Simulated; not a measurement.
The structure in question:

```yaml
crystal:
  lattice:
    - [5.11378, 0.00000, 0.00000]
    - [0.00000, 5.18148, 0.00000]
    - [-0.86957, 0.00000, 5.22305]
  atoms:
    - { symbol: Hf, position: [0.27619, 0.04183, 0.20820] }
    - { symbol: Hf, position: [0.72381, 0.54183, 0.29180] }
    - { symbol: Hf, position: [0.72381, 0.95817, 0.79180] }
    - { symbol: Hf, position: [0.27619, 0.45817, 0.70820] }
    - { symbol: O, position: [0.44792, 0.75769, 0.47851] }
    - { symbol: O, position: [0.55208, 0.25769, 0.02149] }
    - { symbol: O, position: [0.55208, 0.24231, 0.52149] }
    - { symbol: O, position: [0.44792, 0.74231, 0.97851] }
    - { symbol: O, position: [0.07017, 0.33391, 0.34392] }
    - { symbol: O, position: [0.92983, 0.83391, 0.15608] }
    - { symbol: O, position: [0.92983, 0.66609, 0.65608] }
    - { symbol: O, position: [0.07017, 0.16609, 0.84392] }
```

> What does this file describe?

It has the composition HfO2. Space group P2_1/c (No. 14), lattice primitive monoclinic. Content of the cell: 4 Hf, 8 O (Z = 4). The Hf atoms are each bonded to seven O at 2.04 to 2.25 Å. O takes two kinds of site: 4e with four Hf in a distorted tetrahedral arrangement at 2.14 to 2.25 Å; 4e with three Hf at 2.04 to 2.14 Å. Not all metal-metal contacts are counted. The bonds build a three-dimensional framework.

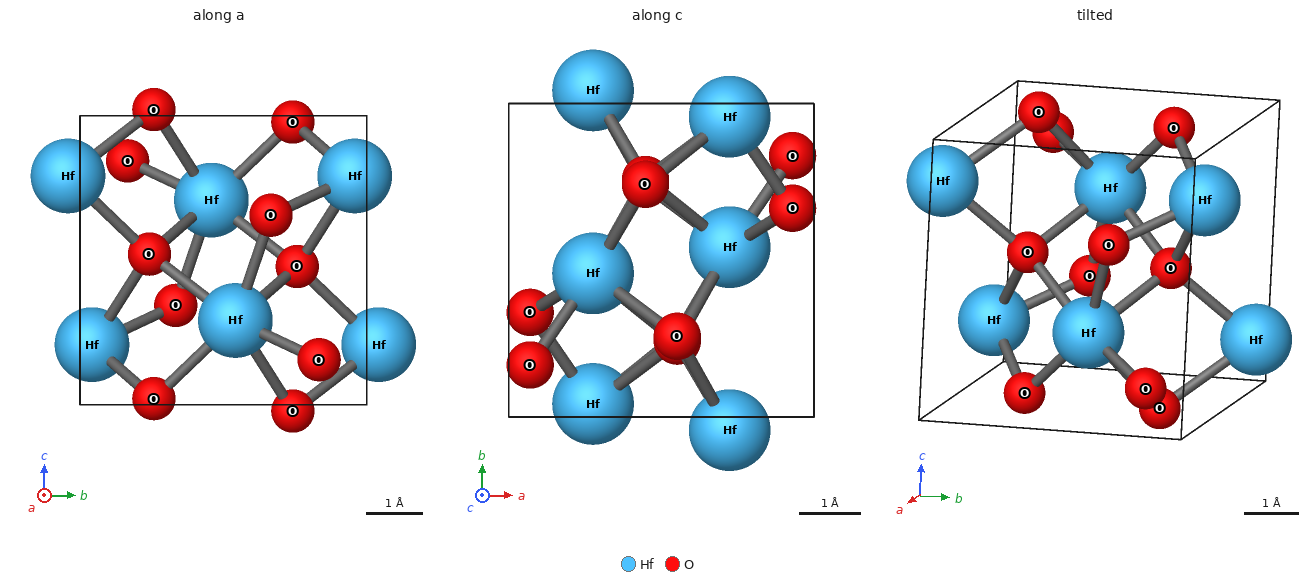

View along the a axis, along the c axis and slightly off an axis, drawn as a ball-and-stick model. The frame is the conventional unit cell; atoms at its boundary are shown with their periodic copies.

Its origin is a structure as deposited in the Crystallography Open Database. Earlier steps of the study may have refined or changed the cell and positions. It went into a calculation with the program.
